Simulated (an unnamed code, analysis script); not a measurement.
# Energy of TiOs against its magnetic moment

TiOs in the cubic space group Pm3̄m, with a = 3.080 Å. The total spin moment was held at a series of values (the cell holds 2 atoms), computed with LDA in the unnamed code (a plane-wave cutoff of 420 eV and 9 × 9 × 9 k-points). The second plot shows the slope dE/dM, which is the magnetic field needed to hold each moment (1 meV/μB is 17.3 T). Energies count from the state without a moment.

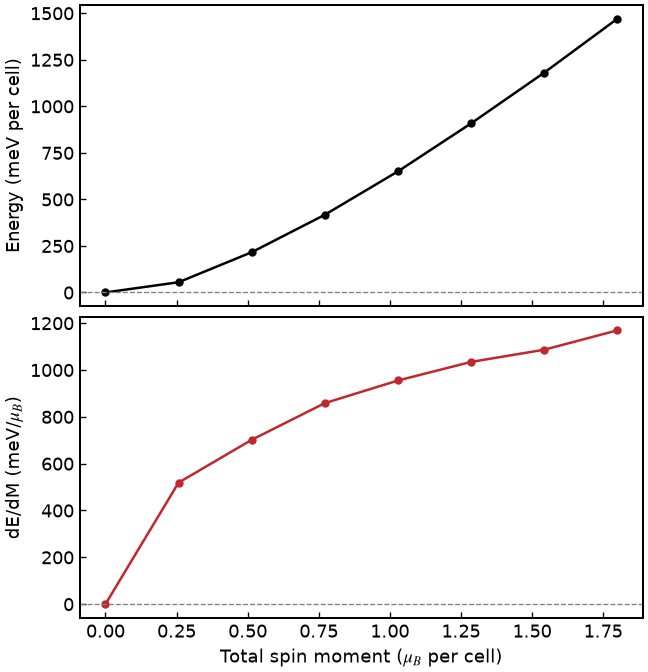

Any uniform moment costs energy: at this level the crystal isn't a ferromagnet. A moment of 0.26 μB per cell costs 55 meV and takes a field of about 9000 T to hold. Antiferromagnetic orders need runs of their own, so this doesn't tell whether one of them lies lower.

Measured cost of this study's runs, whether or not they are used above (unnamed code, SCF, TiOs, 2 atoms, k-mesh 9×9×9, cutoff 420 eV), all on 1 thread of Arm Neoverse V2, shared host:

| level | runs | wall time |
| --- | --- | --- |
| LDA, spin-polarised | 12 | 2.3 to 3.1 s each |
| LDA | 1 | 1.1 s |
